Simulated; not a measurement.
# ZnSe (Stilleite, F-43m): energy less the reference against strain, fitted and tested on a withheld row

System: ZnSe (Stilleite, F-43m), 1 Zn and 1 Se in the cell. From the study “ZnSe (Stilleite, F-43m): modes against biaxial strain in the (001) plane”.

Method: DFT PBE, scalar-relativistic, plane waves, PAW; PAW set soft_1. Settings shared by all rows: cutoff 420 eV. Only the zone centre was solved, so an instability at another wavevector cannot show here.

Stress is positive in compression; energies are extrapolated to zero smearing, and E0 is that at rest; the axis is the normal of the plane; the edges not held and the atoms are relaxed in each cell.

Results; the value marked ? is withheld:

```csv
strain (%),energy less the reference (meV/atom)
-4,18.93
-3,10.43
-2,4.54
-1,1.12
0,0.00
1,1.05
2,4.13
3,9.12
4,?
```

What energy less the reference should the row at strain = 4 % hold? Fit a suitable law to the other rows.

**Law.** Counted from rest, the energy starts with the square of the strain, and a cubic term holds the first anharmonic part. In symbols, E = c2 x² + c3 x³, x in %, with energy less the reference in meV/atom.

**Fit.** Least squares on 7 rows gives c2 = 1.0857 and c3 = -0.024367.

```csv
strain (%),computed,fit,computed − fit
-4,18.93,18.931,-0.001
-3,10.43,10.429,0.001
-2,4.54,4.538,0.002
-1,1.12,1.110,0.010
1,1.05,1.061,-0.011
2,4.13,4.148,-0.018
3,9.12,9.113,0.007
```

The cubic term is negative, so stretching costs less than compression of the same size.

**Prediction.** At strain = 4 % the law predicts 15.812 meV/atom. The computed value is 15.89 meV/atom, 0.078 above the prediction. The row lies beyond the fitted rows, so this is an extrapolation. The miss is 8.5 times the rms residual of the fit, 0.009.

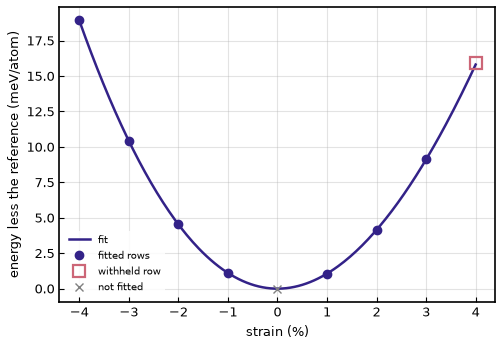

The rows, the fitted law and the withheld row.

Measured cost of this study's runs, whether or not they are used above (PBE, ZnSe, 2 atoms, cutoff 420 eV), all on 4 threads of AMD EPYC (Zen 3), shared host:

| run | k-mesh | runs | wall time |
| --- | --- | --- | --- |
| cell relaxation | 8×8×8 | 1 | 9.2 s |
| cell relaxation | 12×12×12 | 9 | 7.6 to 31 s each |
| DFPT phonons | 12×12×12 | 9 | 1.9 to 6.4 min each |

[Logs are printed without paths, hosts, clocks, repeated set-up lines and the standing remarks that a program may print on its own settings, such as how far it seeks lower states.]

[Hosts, paths, dates, database ids (printed as entryN), source tags and the programs' standing remarks are cut or masked in the printed files.]
